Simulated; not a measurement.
## Geometry relaxation of NbSi53 (charge −1) (part 1 of 3)

System: NbSi53 (defect cell, 54 atoms in the cell, total charge −1).
Method: DFT PBE, scalar-relativistic, plane waves, PAW, no spin polarisation.

The structure derives from an entry of the Crystallography Open Database. Figures and captions count atoms from 1; the log counts them from 0 in places.

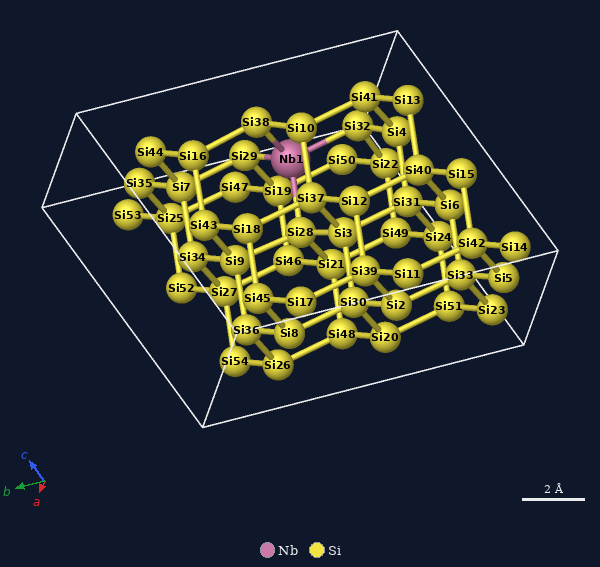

Fig. 1: The starting structure (ball-and-stick view of the cell of the calculation, seen at an oblique angle; atoms are numbered from 1 in the order of the input).

Input file
```yaml
crystal:
  lattice:
    - [8.2045149731, 0.0, -8.2045149731]
    - [0.0, 8.2045149731, -8.2045149731]
    - [8.2045149731, 8.2045149731, 0.0]
  atoms:
    - { symbol: Nb, position: [0.421026891, 0.4113183598, 0.7525034645] }
    - { symbol: Si, position: [0.416047216, 0.4155232255, 0.0863764371] }
    - { symbol: Si, position: [0.4161111155, 0.4152765436, 0.4158824501] }
    - { symbol: Si, position: [0.4160755833, 0.0812320457, 0.7494648006] }
    - { symbol: Si, position: [0.4160308261, 0.0813982697, 0.0865552602] }
    - { symbol: Si, position: [0.4169180126, 0.0829011903, 0.4167696174] }
    - { symbol: Si, position: [0.4161253981, 0.7528655885, 0.7495192646] }
    - { symbol: Si, position: [0.416685515, 0.7495058532, 0.0838488306] }
    - { symbol: Si, position: [0.4161550794, 0.7521036184, 0.4159972548] }
    - { symbol: Si, position: [0.0823676735, 0.4152745505, 0.7495307794] }
    - { symbol: Si, position: [0.0822581813, 0.4155486584, 0.0860943163] }
    - { symbol: Si, position: [0.0834517242, 0.416196685, 0.4169107328] }
    - { symbol: Si, position: [0.0833756891, 0.0828844078, 0.7503222019] }
    - { symbol: Si, position: [0.0834735011, 0.082705388, 0.0837215456] }
    - { symbol: Si, position: [0.0834991324, 0.0828520763, 0.4169025138] }
    - { symbol: Si, position: [0.082680781, 0.7520432857, 0.7495468673] }
    - { symbol: Si, position: [0.0835095043, 0.7495385836, 0.0837370421] }
    - { symbol: Si, position: [0.0835764694, 0.7494491107, 0.4169854359] }
    - { symbol: Si, position: [0.7529013885, 0.4154846284, 0.7494831918] }
    - { symbol: Si, position: [0.750290762, 0.4158866587, 0.0837463464] }
    - { symbol: Si, position: [0.7525257848, 0.4155118606, 0.4158452108] }
    - { symbol: Si, position: [0.7532606599, 0.0812420076, 0.7494559705] }
    - { symbol: Si, position: [0.7502634383, 0.0827434624, 0.0836653949] }
    - { symbol: Si, position: [0.7503273059, 0.0826741251, 0.4168984349] }
    - { symbol: Si, position: [0.7504372832, 0.7494759384, 0.7501180862] }
    - { symbol: Si, position: [0.7503393695, 0.7494904249, 0.0837704179] }
    - { symbol: Si, position: [0.7503277759, 0.7495336062, 0.4169174844] }
    - { symbol: Si, position: [0.5048618266, 0.5033012461, 0.4886499158] }
    - { symbol: Si, position: [0.504282605, 0.5025963712, 0.8378482754] }
    - { symbol: Si, position: [0.5002169126, 0.4993762047, 0.167131463] }
    - { symbol: Si, position: [0.5006460529, 0.1657330154, 0.4999360761] }
    - { symbol: Si, position: [0.5038687739, 0.1493568286, 0.8403936392] }
    - { symbol: Si, position: [0.5006006301, 0.1659489301, 0.1670005345] }
    - { symbol: Si, position: [0.5006439086, 0.8331725676, 0.4999884956] }
    - { symbol: Si, position: [0.5003408688, 0.8327834589, 0.8337487304] }
    - { symbol: Si, position: [0.5002515771, 0.8326263028, 0.1672900136] }
    - { symbol: Si, position: [0.166564358, 0.4997377232, 0.4999937005] }
    - { symbol: Si, position: [0.1557684751, 0.5022237799, 0.8397803367] }
    - { symbol: Si, position: [0.1664897599, 0.4998318289, 0.1671880399] }
    - { symbol: Si, position: [0.1668608796, 0.1661650466, 0.5002611963] }
    - { symbol: Si, position: [0.1665354229, 0.1657319691, 0.8340340107] }
    - { symbol: Si, position: [0.166484089, 0.1659432743, 0.1671651938] }
    - { symbol: Si, position: [0.166611312, 0.8331031793, 0.5000065947] }
    - { symbol: Si, position: [0.1665983036, 0.8331637688, 0.8340488153] }
    - { symbol: Si, position: [0.1668379885, 0.8327905423, 0.1670706181] }
    - { symbol: Si, position: [0.8337320316, 0.4998242458, 0.4999339205] }
    - { symbol: Si, position: [0.8336297141, 0.4993488409, 0.8336611221] }
    - { symbol: Si, position: [0.8335201307, 0.4993926496, 0.1671084639] }
    - { symbol: Si, position: [0.8337668725, 0.1659057287, 0.4999187778] }
    - { symbol: Si, position: [0.8336143053, 0.1659091096, 0.8339990123] }
    - { symbol: Si, position: [0.8335658511, 0.1660501996, 0.1669812087] }
    - { symbol: Si, position: [0.8336638723, 0.8327570046, 0.5002730374] }
    - { symbol: Si, position: [0.8339650706, 0.8325133675, 0.8336806839] }
    - { symbol: Si, position: [0.8335981941, 0.8328231808, 0.1670075001] }
  host:
    lattice:
      - [0.0, 2.7348383244, 2.7348383244]
      - [2.7348383244, 0.0, 2.7348383244]
      - [2.7348383244, 2.7348383244, 0.0]
    atoms:
      - { symbol: Si, position: [0.75, 0.75, 0.75] }
      - { symbol: Si, position: [0.5, 0.5, 0.5] }
total_charge: -1
basis:
  ecutwfc: 420
  xc_grid: 2
kpoints:
  mp_grid: { grid: [2, 2, 2], shift: [0.0, 0.0, 0.0] }
hamiltonian:
  xc: pbe
scf:
  occupations: { method: gaussian, width: 0.01 }
output:
  forces: true
  stress: false
  eigenvalues: true
  charged_corrections:
    defect_position: [0.41666667, 0.41666667, 0.75]
    epsilon: [[12.9813, 0.0, 0.0], [0.0, 12.9813, 0.0], [0.0, 0.0, 12.9813]]
  write_density: true
  write_potential: true
  elf: true
  volumetric_format: npy
relax:
  adjacent_minimum: "off"
  f_tol: 0.025
  max_steps: 60
```

Machine: 8 threads of Arm Neoverse V1, 24 GiB of memory available, shared host.

Launched with:
```bash
dft run input.yaml --threads 8 --pin off --max-ram 22528MiB --backend cpu --events-out ev --progress --plain --runs-dir out
```

What the program printed
```
Engine: dft, aarch64-unknown-linux-gnu
Pseudopotentials: kind: paw
Pseudopotential: Nb, paw, valence charge 13, recommended cutoff 420 eV (normal), Nb.paw
Pseudopotential: Si, paw, valence charge 4, recommended cutoff 420 eV (normal), Si.paw
Functional definition: PBE
  parameter kappa = 0.804
  parameter beta = 0.06672455060314922
  exchange = pbe_x(kappa = kappa, mu = beta*pi^2/3)
  correlation = pbe_c(beta = beta)
Crystal: 54 atoms, lattice volume = 1104.559 Å³
Basis set: ecut = 420 eV, 21595 PW (Γ), exchange–correlation on 160×160×160 points (8 copies of the dense FFT grid, shifted against one another)
Bands: 167, of which v1, the nominal top of the filled ones, is band 113 counted from 1 (112 counted from 0)
Symmetry: 1 space group operations
Space group: P1 (ITA 1), of the structure as read, at distance tolerance 1.0e-4 Å
k-points: 8
Non-local potential: Nb, projectors of the file, l = 0: 3, l = 1: 2, l = 2: 2, l = 3: 1
Non-local potential: Si, projectors of the file, l = 0: 2, l = 1: 2, l = 2: 2
PAW form: soft (Blöchl's): semilocal exchange-correlation on the pseudo side does not see the compensation charge
PAW one-centre angular grid: Nb, 590 points (default); XC on 64 Gauss nodes
PAW one-centre angular grid: Si, 110 points (default); XC on 64 Gauss nodes
Initial density: superposition of atomic densities (neutral atoms scaled as one to the charged cell's electrons: chi_scale 0, normalization atom), corrected by the library's trained network
Initial wavefunctions: pseudopotential atomic-orbital guess
Functional: x = pbe(κ = 0.804, μ = 0.2195149727645171), c = pbe(β = 0.06672455060314922)
SCF iter   1: F=—  HF=-38239.998830 eV  |F-HF|=—  |Δ(HF+E_count)|=         —  Δρ=8.22e-3  dr2=3.09e0  ethr=1.77e-3  ⟨swp⟩=6.0  Hψ=6140  notcnv=0  defer=231
preconditioner: auto → Resta (q_TF=auto, 2.094 Å⁻¹)  ε∞=5.7  [insulator: Δε(μ)=0.063 eV  Ē_g=7.641 eV  σ=0.010 eV  W_gap=1.00  n_scr=168 (ndim 8)  ℏωp=16.5 eV  f_vac=0.000  D(μ)=0.00/eV (n_scr^D=0)  ε∞_Penn≈5.7]
SCF iter   2: F=—  HF=-38239.834688 eV  |F-HF|=—  |Δ(HF+E_count)|=   1.64e-1  Δρ=1.59e-3  dr2=5.44e-2  ethr=1.37e-3  ⟨swp⟩=2.2  Hψ=1575  notcnv=0  defer=276
SCF iter   3: F=—  HF=-38239.829538 eV  |F-HF|=—  |Δ(HF+E_count)|=   5.15e-3  Δρ=8.49e-4  dr2=1.26e-2  ethr=2.41e-5  ⟨swp⟩=2.9  Hψ=1317  notcnv=0  defer=369
SCF iter   4: F=—  HF=-38239.830223 eV  |F-HF|=—  |Δ(HF+E_count)|=   6.85e-4  Δρ=6.42e-4  dr2=3.63e-3  ethr=5.57e-6  ⟨swp⟩=2.5  Hψ=2264  notcnv=0  defer=369
SCF iter   5: F=—  HF=-38239.830219 eV  |F-HF|=—  |Δ(HF+E_count)|=   3.91e-6  Δρ=4.96e-4  dr2=2.14e-3  ethr=1.60e-6  ⟨swp⟩=2.0  Hψ=1876  notcnv=0  defer=369
SCF iter   6: F=—  HF=-38239.830122 eV  |F-HF|=—  |Δ(HF+E_count)|=   9.68e-5  Δρ=2.16e-4  dr2=4.27e-4  ethr=9.49e-7  ⟨swp⟩=1.0  Hψ=967  notcnv=0  defer=369
SCF iter   7: F=—  HF=-38239.830126 eV  |F-HF|=—  |Δ(HF+E_count)|=   3.91e-6  Δρ=1.13e-4  dr2=1.17e-4  ethr=1.89e-7  ⟨swp⟩=1.6  Hψ=974  notcnv=0  defer=369
SCF iter   8: F=-38239.830122 eV  HF=-38239.830121 eV  |F-HF|=4.61e-7  |Δ(HF+E_count)|=   5.14e-6  Δρ=1.19e-5  dr2=2.51e-6  ethr=6.91e-9  ⟨swp⟩=19.0  Hψ=11723  notcnv=0
SCF 1 converged in 8 iterations: F = -38239.830122 eV  dr2 = 2.51e-6
  greatest PAW one-centre occupation: 0.998 electrons in one spin orbital (limit 2), on the Nb atom at site 0 (counted from 0), in its partial waves of l = 0
relax step   1: F+E_penalty+E_count = -38239.83012166 eV  Δ(F+E_penalty+E_count) = +0.000e0 eV  max|allowed force component| = 3.295e-1 eV/Å  Δτ_max = 0.0000 Å  (8 SCF iters, dr2 threshold 1.56e-5 eV, accepted)
Initial density: handed on by an earlier stage of this run
Initial wavefunctions: those handed on with the density
iter 1 solved again at ethr=2.03e-5 eV; its pass at ethr=3.10e-3 eV (dr2=4.59e-2 eV) is discarded
SCF iter   1: F=—  HF=-38239.870141 eV  |F-HF|=—  |Δ(HF+E_count)|=         —  Δρ=1.57e-3  dr2=4.86e-2  ethr=2.03e-5  ⟨swp⟩=2.4  Hψ=3400  notcnv=0  defer=381
preconditioner: auto → Kerker (q_TF=auto, 2.094 Å⁻¹)  [metal: Δε(μ)=0.005 eV  Ē_g=7.634 eV  σ=0.010 eV  W_gap=0.28  n_scr=168 (ndim 8)  ℏωp=16.5 eV  f_vac=0.000  D(μ)=35.21/eV (n_scr^D=258)]
SCF iter   2: F=—  HF=-38239.865835 eV  |F-HF|=—  |Δ(HF+E_count)|=   4.31e-3  Δρ=8.37e-4  dr2=1.39e-2  ethr=2.03e-5  ⟨swp⟩=2.1  Hψ=1093  notcnv=0  defer=381
preconditioner: auto → Resta (q_TF=auto, 2.094 Å⁻¹)  ε∞=5.7  [insulator: Δε(μ)=0.031 eV  Ē_g=7.634 eV  σ=0.010 eV  W_gap=0.61  n_scr=168 (ndim 8)  ℏωp=16.5 eV  f_vac=0.000  D(μ)=38.77/eV (n_scr^D=306)  ε∞_Penn≈5.7]
SCF iter   3: F=—  HF=-38239.864831 eV  |F-HF|=—  |Δ(HF+E_count)|=   1.00e-3  Δρ=8.01e-4  dr2=7.22e-3  ethr=6.13e-6  ⟨swp⟩=2.9  Hψ=1943  notcnv=0  defer=381
SCF iter   4: F=—  HF=-38239.864000 eV  |F-HF|=—  |Δ(HF+E_count)|=   8.32e-4  Δρ=1.13e-4  dr2=2.66e-4  ethr=3.20e-6  ⟨swp⟩=2.0  Hψ=1870  notcnv=0  defer=381
SCF iter   5: F=—  HF=-38239.864467 eV  |F-HF|=—  |Δ(HF+E_count)|=   4.68e-4  Δρ=6.51e-5  dr2=4.14e-5  ethr=1.18e-7  ⟨swp⟩=2.0  Hψ=1852  notcnv=0  defer=381
SCF iter   6: F=—  HF=-38239.864466 eV  |F-HF|=—  |Δ(HF+E_count)|=   1.37e-6  Δρ=4.64e-5  dr2=2.02e-5  ethr=1.83e-8  ⟨swp⟩=2.0  Hψ=1901  notcnv=0  defer=381
SCF iter   7: F=-38239.864465 eV  HF=-38239.864465 eV  |F-HF|=3.09e-8  |Δ(HF+E_count)|=   1.20e-6  Δρ=1.08e-5  dr2=1.23e-6  ethr=3.00e-9  ⟨swp⟩=16.0  Hψ=10934  notcnv=0
SCF 2 converged in 7 iterations: F = -38239.864465 eV  dr2 = 1.23e-6
[... from here on the iterations of each SCF are left out, up to the last one ...]
relax step   2: F+E_penalty+E_count = -38239.86446464 eV  Δ(F+E_penalty+E_count) = -3.434e-2 eV  max|allowed force component| = 1.880e-1 eV/Å  Δτ_max = 0.0535 Å  (7 SCF iters, dr2 threshold 6.79e-6 eV, accepted)
preconditioner: auto → Resta (q_TF=auto, 2.094 Å⁻¹)  ε∞=5.7  [insulator: Δε(μ)=0.013 eV  Ē_g=7.634 eV  σ=0.010 eV  W_gap=0.65  n_scr=168 (ndim 8)  ℏωp=16.5 eV  f_vac=0.000  D(μ)=24.23/eV (n_scr^D=168)  ε∞_Penn≈5.7]
preconditioner: auto → Kerker (q_TF=auto, 2.094 Å⁻¹)  [metal: Δε(μ)=0.009 eV  Ē_g=7.634 eV  σ=0.010 eV  W_gap=0.48  n_scr=168 (ndim 8)  ℏωp=16.5 eV  f_vac=0.000  D(μ)=30.34/eV (n_scr^D=180)]
preconditioner: auto → Resta (q_TF=auto, 2.094 Å⁻¹)  ε∞=5.7  [insulator: Δε(μ)=0.010 eV  Ē_g=7.634 eV  σ=0.010 eV  W_gap=0.50  n_scr=168 (ndim 8)  ℏωp=16.5 eV  f_vac=0.000  D(μ)=29.91/eV (n_scr^D=180)  ε∞_Penn≈5.7]
SCF 3 converged in 6 iterations: F = -38239.871493 eV  dr2 = 5.65e-7
relax step   3: F+E_penalty+E_count = -38239.87149330 eV  Δ(F+E_penalty+E_count) = -7.029e-3 eV  max|allowed force component| = 7.509e-2 eV/Å  Δτ_max = 0.0217 Å  (6 SCF iters, dr2 threshold 2.21e-6 eV, accepted)
preconditioner: auto → Resta (q_TF=auto, 2.094 Å⁻¹)  ε∞=5.7  [insulator: Δε(μ)=0.054 eV  Ē_g=7.634 eV  σ=0.010 eV  W_gap=1.00  n_scr=168 (ndim 8)  ℏωp=16.5 eV  f_vac=0.000  D(μ)=0.02/eV (n_scr^D=0)  ε∞_Penn≈5.7]
SCF 4 converged in 6 iterations: F = -38239.877637 eV  dr2 = 6.56e-8
relax step   4: F+E_penalty+E_count = -38239.87763743 eV  Δ(F+E_penalty+E_count) = -6.144e-3 eV  max|allowed force component| = 9.476e-2 eV/Å  Δτ_max = 0.0506 Å  (6 SCF iters, dr2 threshold 9.00e-7 eV, accepted)
preconditioner: auto → Resta (q_TF=auto, 2.094 Å⁻¹)  ε∞=5.7  [insulator: Δε(μ)=0.104 eV  Ē_g=7.633 eV  σ=0.010 eV  W_gap=1.00  n_scr=168 (ndim 8)  ℏωp=16.5 eV  f_vac=0.000  D(μ)=0.00/eV (n_scr^D=0)  ε∞_Penn≈5.7]
SCF 5 converged in 6 iterations: F = -38239.879524 eV  dr2 = 4.28e-8
relax step   5: F+E_penalty+E_count = -38239.87952412 eV  Δ(F+E_penalty+E_count) = -1.887e-3 eV  max|allowed force component| = 9.977e-2 eV/Å  Δτ_max = 0.0550 Å  (6 SCF iters, dr2 threshold 1.43e-6 eV, accepted)
preconditioner: auto → Resta (q_TF=auto, 2.094 Å⁻¹)  ε∞=5.7  [insulator: Δε(μ)=0.094 eV  Ē_g=7.632 eV  σ=0.010 eV  W_gap=1.00  n_scr=168 (ndim 8)  ℏωp=16.5 eV  f_vac=0.000  D(μ)=0.00/eV (n_scr^D=0)  ε∞_Penn≈5.7]
SCF 6 converged in 6 iterations: F = -38239.881160 eV  dr2 = 2.82e-9
relax step   6: F+E_penalty+E_count = -38239.88115980 eV  Δ(F+E_penalty+E_count) = -1.636e-3 eV  max|allowed force component| = 2.796e-2 eV/Å  Δτ_max = 0.0095 Å  (6 SCF iters, dr2 threshold 9.95e-6 eV, accepted)
preconditioner: auto → Resta (q_TF=auto, 2.094 Å⁻¹)  ε∞=5.7  [insulator: Δε(μ)=0.074 eV  Ē_g=7.634 eV  σ=0.010 eV  W_gap=1.00  n_scr=168 (ndim 8)  ℏωp=16.5 eV  f_vac=0.000  D(μ)=0.00/eV (n_scr^D=0)  ε∞_Penn≈5.7]
SCF 7 converged in 6 iterations: F = -38239.878781 eV  dr2 = 3.30e-8
relax step   7: F+E_penalty+E_count = -38239.87878083 eV  Δ(F+E_penalty+E_count) = +2.379e-3 eV  max|allowed force component| = 7.359e-2 eV/Å  Δτ_max = 0.0484 Å  (6 SCF iters, rejected (line search))
SCF iter   1: F=—  HF=-38239.882465 eV  |F-HF|=—  |Δ(HF+E_count)|=         —  Δρ=1.22e-3  dr2=9.84e-3  ethr=4.45e-5  ⟨swp⟩=3.5  Hψ=2607  notcnv=0  defer=381
preconditioner: auto → Resta (q_TF=auto, 2.094 Å⁻¹)  ε∞=5.7  [insulator: Δε(μ)=0.105 eV  Ē_g=7.633 eV  σ=0.010 eV  W_gap=1.00  n_scr=168 (ndim 8)  ℏωp=16.5 eV  f_vac=0.000  D(μ)=0.00/eV (n_scr^D=0)  ε∞_Penn≈5.7]
SCF iter   2: F=—  HF=-38239.881286 eV  |F-HF|=—  |Δ(HF+E_count)|=   1.18e-3  Δρ=6.56e-4  dr2=2.71e-3  ethr=4.35e-6  ⟨swp⟩=2.1  Hψ=2447  notcnv=0  defer=381
SCF iter   3: F=—  HF=-38239.880983 eV  |F-HF|=—  |Δ(HF+E_count)|=   3.02e-4  Δρ=1.04e-4  dr2=1.03e-4  ethr=1.20e-6  ⟨swp⟩=2.0  Hψ=1869  notcnv=0  defer=381
SCF iter   4: F=—  HF=-38239.881006 eV  |F-HF|=—  |Δ(HF+E_count)|=   2.23e-5  Δρ=2.25e-5  dr2=5.10e-6  ethr=4.55e-8  ⟨swp⟩=2.0  Hψ=1859  notcnv=0  defer=381
SCF iter   5: F=—  HF=-38239.881488 eV  |F-HF|=—  |Δ(HF+E_count)|=   4.82e-4  Δρ=4.86e-6  dr2=3.13e-7  ethr=2.26e-9  ⟨swp⟩=2.0  Hψ=1851  notcnv=0  defer=381
SCF iter   6: F=-38239.881488 eV  HF=-38239.881488 eV  |F-HF|=1.16e-8  |Δ(HF+E_count)|=   1.93e-7  Δρ=1.34e-6  dr2=2.69e-8  ethr=4.42e-11  ⟨swp⟩=16.1  Hψ=10079  notcnv=0
SCF 8 converged in 6 iterations: F = -38239.881488 eV  dr2 = 2.69e-8
relax step   8: F+E_penalty+E_count = -38239.88148801 eV  Δ(F+E_penalty+E_count) = -3.282e-4 eV  max|allowed force component| = 1.378e-2 eV/Å  Δτ_max = 0.0133 Å  (6 SCF iters, accepted)
```

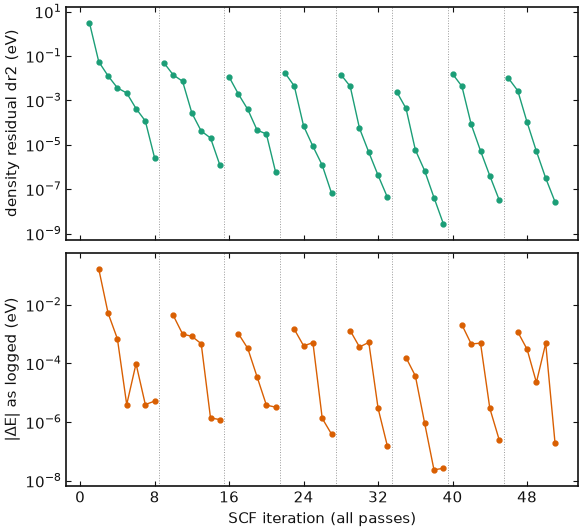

Fig. 2: Convergence of the self-consistent field: density residual dr2 and size of the energy change against the SCF iteration. The dotted lines part the SCF passes of the relaxation: geometry steps, rejected trials and re-solves on a re-selected basis. The 8 passes take 6 to 8 iterations each, 51 in all.

The PBE relaxation behind this (54 atoms in its input) took 2.6 min on 8 threads of Arm Neoverse V1. The machine was shared, and the program was a development build.
